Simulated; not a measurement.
**GaN: geometry relaxation (part 1 of 3)**

The run: geometry relaxation of GaN (slab, 24 atoms in the cell). Method and program: DFT PBEsol, scalar-relativistic, plane waves, PAW, no spin polarisation.

The structure derives from an entry of the Crystallography Open Database. It belongs to a series of runs on one base structure; here: (1 0 2) slab, atoms relaxed.

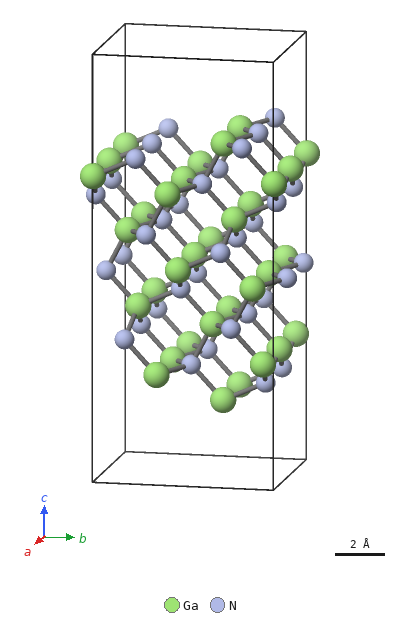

*The starting structure (ball-and-stick view of the 2 × 1 repeat of the cell, with the vacuum cut short, seen slightly off an axis). An atom can appear more than once, as a periodic image.*

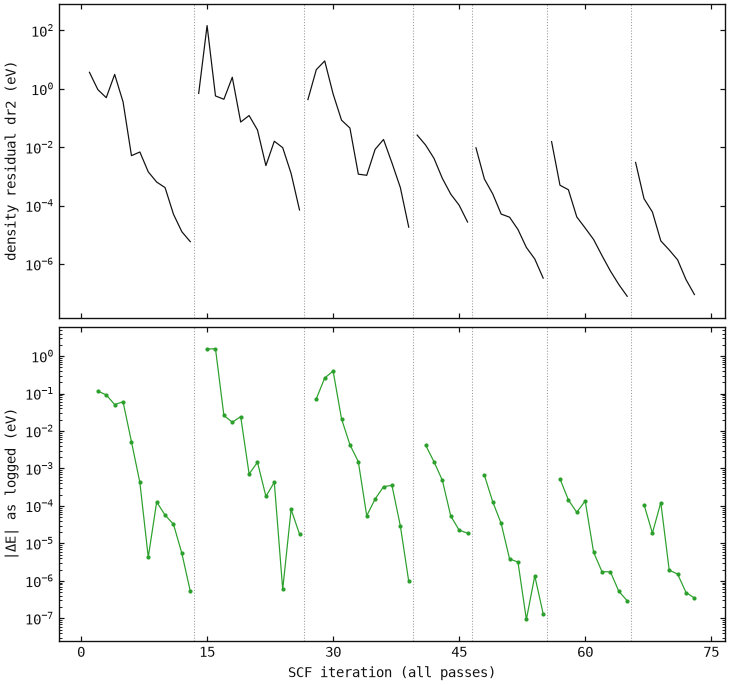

*Convergence of the self-consistent field: density residual dr2 and size of the energy change against the SCF iteration. The dotted lines part the SCF passes of the relaxation: geometry steps, rejected trials and re-solves on a re-selected basis.*

The 7 passes take 7 to 13 iterations each, 73 in all.

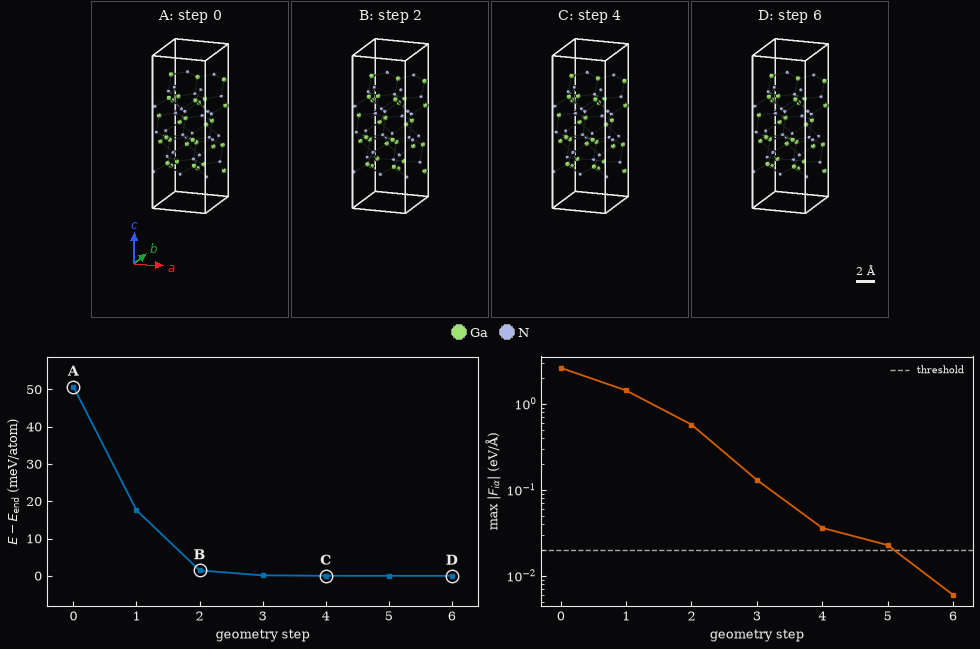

*Frames of the relaxation (ball-and-stick view of the 2 × 1 repeat of the cell, with the vacuum cut short (origin shifted), seen slightly off an axis) above the curves, on which the letters mark them (the first geometry is step 0 here and step 1 in the log).*

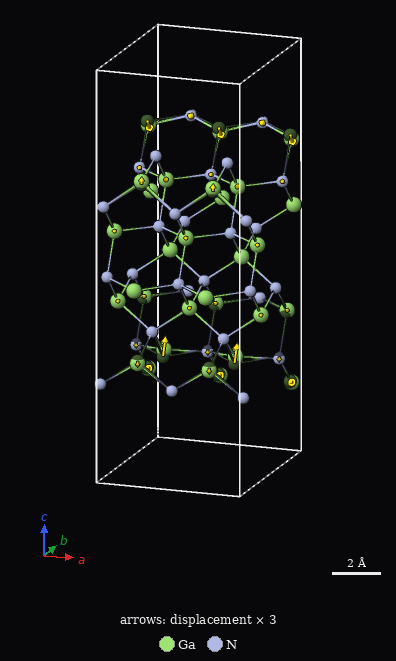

*Start (faint) and end (solid) with the displacements as yellow arrows, magnified 3 times (ball-and-stick view of the 2 × 1 repeat of the cell, with the vacuum cut short (origin shifted), seen slightly off an axis).*

Over 6 geometry steps the energy falls by 50.7 meV per atom. Largest force component: 2.6 eV/Å at the start, 0.006 eV/Å at the end. The atom that moves furthest is Ga3 (0.31 Å). Largest moves by element: Ga 0.31 Å, N 0.13 Å. The cell doesn't change. Among the contacts that change: N4–Ga7 1.946 → 2.090 Å, Ga23–N24 1.946 → 1.824 Å, Ga1–N4 1.953 → 2.065 Å, Ga1–N2 1.946 → 1.852 Å. Among the angles that change: Ga23–N24–Ga23 109.7° → 121.5°, N24–Ga23–N24 109.7° → 121.5°, Ga3–N4–Ga7 109.7° → 98.2°. (Atoms are counted from 1 in the order of the input.)

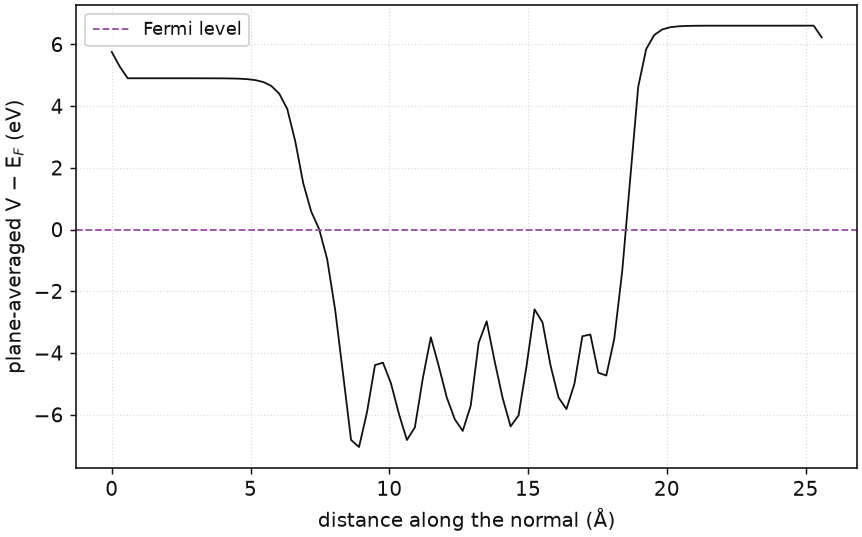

*Plane average of the electrostatic potential energy of an electron across the cell, from the Fermi level.*

The vacuum level lies 6.61 eV above the Fermi level on the upper side and 4.90 eV on the lower.

The input that produced these results follows, with the program's output.

### Input file
```yaml
crystal:
  lattice:
    - [3.1825784871, 0.0, 0.0]
    - [0.0, 7.5680288758, 0.0]
    - [0.0, 0.0, 25.864823423]
  atoms:
    - { symbol: Ga, position: [0.5, 0.6772232977, 0.2899691166] }
    - { symbol: "N", position: [0.5, 0.9119947197, 0.3206266834] }
    - { symbol: Ga, position: [0.0, 0.3540682567, 0.3386446416] }
    - { symbol: "N", position: [0.5, 0.5004171992, 0.3449644459] }
    - { symbol: Ga, position: [0.0, 0.9424907362, 0.3629824041] }
    - { symbol: "N", position: [0.0, 0.1772621582, 0.3936399709] }
    - { symbol: Ga, position: [0.5, 0.6193356952, 0.4116579291] }
    - { symbol: "N", position: [0.0, 0.7656846377, 0.4179777334] }
    - { symbol: Ga, position: [0.5, 0.2077581747, 0.4359956916] }
    - { symbol: "N", position: [0.5, 0.4425295967, 0.4666532584] }
    - { symbol: Ga, position: [0.0, 0.8846031337, 0.4846712166] }
    - { symbol: "N", position: [0.5, 0.0309520762, 0.4909910209] }
    - { symbol: Ga, position: [0.0, 0.4730256132, 0.5090089791] }
    - { symbol: "N", position: [0.0, 0.7077970353, 0.5396665459] }
    - { symbol: Ga, position: [0.5, 0.1498705722, 0.5576845041] }
    - { symbol: "N", position: [0.0, 0.2962195148, 0.5640043084] }
    - { symbol: Ga, position: [0.5, 0.7382930517, 0.5820222666] }
    - { symbol: "N", position: [0.5, 0.9730644738, 0.6126798334] }
    - { symbol: Ga, position: [0.0, 0.4151380107, 0.6306977916] }
    - { symbol: "N", position: [0.5, 0.5614869533, 0.6370175959] }
    - { symbol: Ga, position: [0.0, 0.0035604902, 0.6550355541] }
    - { symbol: "N", position: [0.0, 0.2383319123, 0.6856931209] }
    - { symbol: Ga, position: [0.5, 0.6804054492, 0.7037110791] }
    - { symbol: "N", position: [0.0, 0.8267543918, 0.7100308834] }
basis:
  ecutwfc: 420
kpoints:
  mp_grid: { grid: [8, 4, 1] }
hamiltonian:
  xc: pbesol
scf:
  occupations: { method: gaussian, width: 0.05 }
output:
  forces: true
  eigenvalues: true
relax:
  adjacent_minimum: "off"
  f_tol: 0.02
  max_steps: 60
efield:
  axis: 3
  dipole_correction: true
  ramp_width: 0.04
```

Command:
```bash
dft run input.yaml --threads 2 --pin off --max-ram 5120MiB --backend cpu --events-out ev --progress --plain --runs-dir out
```

### What the program printed
```
Engine: dft, aarch64-unknown-linux-gnu
Pseudopotentials: kind: paw
Pseudopotential: Ga, paw, valence charge 13, recommended cutoff 420 eV (normal), Ga.paw
Pseudopotential: N, paw, valence charge 5, recommended cutoff 420 eV (normal), N.paw
Functional definition: PBEsol
  exchange = pbesol_x
  correlation = pbesol_c
Crystal: 24 atoms, lattice volume = 622.976 Å³
Basis set: ecut = 420 eV, 12249 PW (Γ), exchange–correlation on 48×108×360 points (8 copies of the dense FFT grid, shifted against one another)
Bands: 132, of which v1, the nominal top of the filled ones, is band 108 counted from 1 (107 counted from 0)
Symmetry: 2 space group operations
Space group: Pm (ITA 6), of the structure as read, at distance tolerance 8.5e-5 Å
k-points: 15 of 32 (time reversal used)
Non-local potential: Ga, projectors of the file, l = 0: 2, l = 1: 2, l = 2: 3, l = 3: 1
Non-local potential: N, projectors of the file, l = 0: 2, l = 1: 2, l = 2: 1
PAW form: soft (Blöchl's): semilocal exchange-correlation on the pseudo side does not see the compensation charge
PAW frozen core: Ga, regenerated for the run's functional, and the local potential with it (the file was generated under x = pbe(κ = 0.804, μ = 0.2195149727645171), c = pbe(β = 0.06672455060314922))
PAW frozen core: N, regenerated for the run's functional, and the local potential with it (the file was generated under x = pbe(κ = 0.804, μ = 0.2195149727645171), c = pbe(β = 0.06672455060314922))
PAW one-centre angular grid: Ga, 590 points (default); XC on 64 Gauss nodes
PAW one-centre angular grid: N, 110 points (default); XC on 64 Gauss nodes
Initial density: superposition of atomic densities (neutral atoms: chi_scale 0, normalization atom), corrected by the library's trained network
Initial wavefunctions: pseudopotential atomic-orbital guess
Functional: x = pbesol(κ = 0.804, μ = 0.12345679012345678), c = pbesol(β = 0.046)
SCF iter   1: F=—  HF=-49463.767824 eV  |F-HF|=—  |Δ(HF+E_count)|=         —  Δρ=8.69e-3  dr2=3.69e0  ethr=1.77e-3  p=-0.137 e·Å  D=-3.98e-2 V/Å  ΔV_dip=1.03 eV  dr2_dipole=2.31e0  V_vac-E_F(+/−)=6.03/5.01 eV  ⟨swp⟩=6.3  Hψ=7949  notcnv=0  defer=204
efield: sawtooth ramp at fractional position 0.9800 (placed from the atoms, in the widest stretch of the axis that holds none; the zero of the levels goes with the place), width 0.0400; the density the first Hamiltonian is built on has a dipole p = -0.137 e·Å; the dipole correction subtracts the counter field D = -3.98e-2 V/Å, which shifts the + side's vacuum level by +1.03 eV against the − side's; the planar-averaged density in the ramp window peaks in size at 2.6e-6 e/Å³
preconditioner: auto → LDOS  [metal: Δε(μ)=0.032 eV  Ē_g=15.559 eV  σ=0.050 eV  W_gap=0.35  n_scr=124 (ndim 8)  ℏωp=21.9 eV  f_vac=0.508  D(μ)=7.53/eV (n_scr^D=34)  β→1.0]
SCF iter   2: F=—  HF=-49463.651935 eV  |F-HF|=—  |Δ(HF+E_count)|=   1.16e-1  Δρ=9.12e-3  dr2=9.41e-1  ethr=1.71e-3  p=-0.211 e·Å  D=-6.13e-2 V/Å  ΔV_dip=1.58 eV  dr2_dipole=3.68e-1  V_vac-E_F(+/−)=6.42/4.84 eV  ⟨swp⟩=2.0  Hψ=2730  notcnv=0  defer=284
SCF iter   3: F=—  HF=-49463.559862 eV  |F-HF|=—  |Δ(HF+E_count)|=   9.21e-2  Δρ=3.40e-3  dr2=4.99e-1  ethr=4.36e-4  p=-0.176 e·Å  D=-5.10e-2 V/Å  ΔV_dip=1.32 eV  dr2_dipole=3.24e-1  V_vac-E_F(+/−)=6.26/4.94 eV  ⟨swp⟩=2.0  Hψ=2928  notcnv=0  defer=284
SCF iter   4: F=—  HF=-49463.610680 eV  |F-HF|=—  |Δ(HF+E_count)|=   5.08e-2  Δρ=6.75e-3  dr2=3.12e0  ethr=2.31e-4  p=-0.208 e·Å  D=-6.05e-2 V/Å  ΔV_dip=1.57 eV  dr2_dipole=2.19e0  V_vac-E_F(+/−)=6.32/4.76 eV  ⟨swp⟩=2.1  Hψ=2148  notcnv=0  defer=283  recentre
SCF iter   5: F=—  HF=-49463.550403 eV  |F-HF|=—  |Δ(HF+E_count)|=   6.03e-2  Δρ=1.81e-3  dr2=3.58e-1  ethr=2.31e-4  p=-0.175 e·Å  D=-5.09e-2 V/Å  ΔV_dip=1.32 eV  dr2_dipole=2.51e-1  V_vac-E_F(+/−)=6.28/4.97 eV  ⟨swp⟩=2.4  Hψ=2318  notcnv=0  defer=263
SCF iter   6: F=—  HF=-49463.545242 eV  |F-HF|=—  |Δ(HF+E_count)|=   5.16e-3  Δρ=7.11e-4  dr2=5.17e-3  ethr=1.66e-4  p=-0.184 e·Å  D=-5.35e-2 V/Å  ΔV_dip=1.38 eV  dr2_dipole=7.65e-4  V_vac-E_F(+/−)=6.31/4.93 eV  ⟨swp⟩=1.1  Hψ=1806  notcnv=0  defer=258
SCF iter   7: F=—  HF=-49463.545667 eV  |F-HF|=—  |Δ(HF+E_count)|=   4.24e-4  Δρ=5.71e-4  dr2=6.89e-3  ethr=2.39e-6  p=-0.183 e·Å  D=-5.32e-2 V/Å  ΔV_dip=1.38 eV  dr2_dipole=3.53e-3  V_vac-E_F(+/−)=6.31/4.94 eV  ⟨swp⟩=2.0  Hψ=2169  notcnv=0  defer=258
SCF iter   8: F=—  HF=-49463.545662 eV  |F-HF|=—  |Δ(HF+E_count)|=   4.28e-6  Δρ=2.85e-4  dr2=1.44e-3  ethr=2.39e-6  p=-0.182 e·Å  D=-5.29e-2 V/Å  ΔV_dip=1.37 eV  dr2_dipole=1.29e-4  V_vac-E_F(+/−)=6.31/4.94 eV  ⟨swp⟩=1.0  Hψ=1789  notcnv=0  defer=258
SCF iter   9: F=—  HF=-49463.545790 eV  |F-HF|=—  |Δ(HF+E_count)|=   1.28e-4  Δρ=2.01e-4  dr2=6.45e-4  ethr=6.66e-7  p=-0.183 e·Å  D=-5.31e-2 V/Å  ΔV_dip=1.37 eV  dr2_dipole=1.45e-4  V_vac-E_F(+/−)=6.31/4.94 eV  ⟨swp⟩=2.0  Hψ=2311  notcnv=0  defer=258
SCF iter  10: F=—  HF=-49463.545847 eV  |F-HF|=—  |Δ(HF+E_count)|=   5.70e-5  Δρ=1.34e-4  dr2=4.16e-4  ethr=2.99e-7  p=-0.183 e·Å  D=-5.32e-2 V/Å  ΔV_dip=1.38 eV  dr2_dipole=2.00e-4  V_vac-E_F(+/−)=6.31/4.94 eV  ⟨swp⟩=2.0  Hψ=1948  notcnv=0  defer=258
SCF iter  11: F=—  HF=-49463.545880 eV  |F-HF|=—  |Δ(HF+E_count)|=   3.25e-5  Δρ=5.39e-5  dr2=5.10e-5  ethr=1.93e-7  p=-0.183 e·Å  D=-5.32e-2 V/Å  ΔV_dip=1.38 eV  dr2_dipole=8.11e-6  V_vac-E_F(+/−)=6.31/4.94 eV  ⟨swp⟩=2.0  Hψ=1956  notcnv=0  defer=258
SCF iter  12: F=—  HF=-49463.545885 eV  |F-HF|=—  |Δ(HF+E_count)|=   5.41e-6  Δρ=3.53e-5  dr2=1.28e-5  ethr=2.36e-8  p=-0.183 e·Å  D=-5.32e-2 V/Å  ΔV_dip=1.38 eV  dr2_dipole=6.37e-7  V_vac-E_F(+/−)=6.31/4.94 eV  ⟨swp⟩=2.0  Hψ=2438  notcnv=0  defer=258
SCF iter  13: F=-49463.545881 eV  HF=-49463.545886 eV  |F-HF|=4.51e-6  |Δ(HF+E_count)|=   5.30e-7  Δρ=1.75e-5  dr2=5.87e-6  ethr=4.63e-9  p=-0.183 e·Å  D=-5.32e-2 V/Å  ΔV_dip=1.38 eV  dr2_dipole=1.49e-6  V_vac-E_F(+/−)=6.31/4.94 eV  ⟨swp⟩=19.2  Hψ=10494  notcnv=0
SCF 1 converged in 13 iterations: F = -49463.545881 eV  dr2 = 5.87e-6
  greatest PAW one-centre occupation: 0.996 electrons in one spin orbital (limit 2), on the Ga atom at site 22 (counted from 0), in its partial waves of l = 2
relax step   1: F+E_penalty+E_count = -49463.54588109 eV  Δ(F+E_penalty+E_count) = +0.000e0 eV  max|allowed force component| = 2.612e0 eV/Å  Δτ_max = 0.0000 Å  (13 SCF iters, dr2 threshold 1.00e-5 eV, accepted)
Initial density: handed on by an earlier stage of this run
Initial wavefunctions: those handed on with the density
iter 1 solved again at ethr=3.22e-4 eV; its pass at ethr=3.10e-3 eV (dr2=6.96e-1 eV) is discarded
```

Cost: the PBEsol relaxation behind this (24 atoms in its input) took 13 min (wall time) on 2 threads of Arm Neoverse V2, with a peak memory of 1.7 GiB. The host was shared, and the program was a development build.
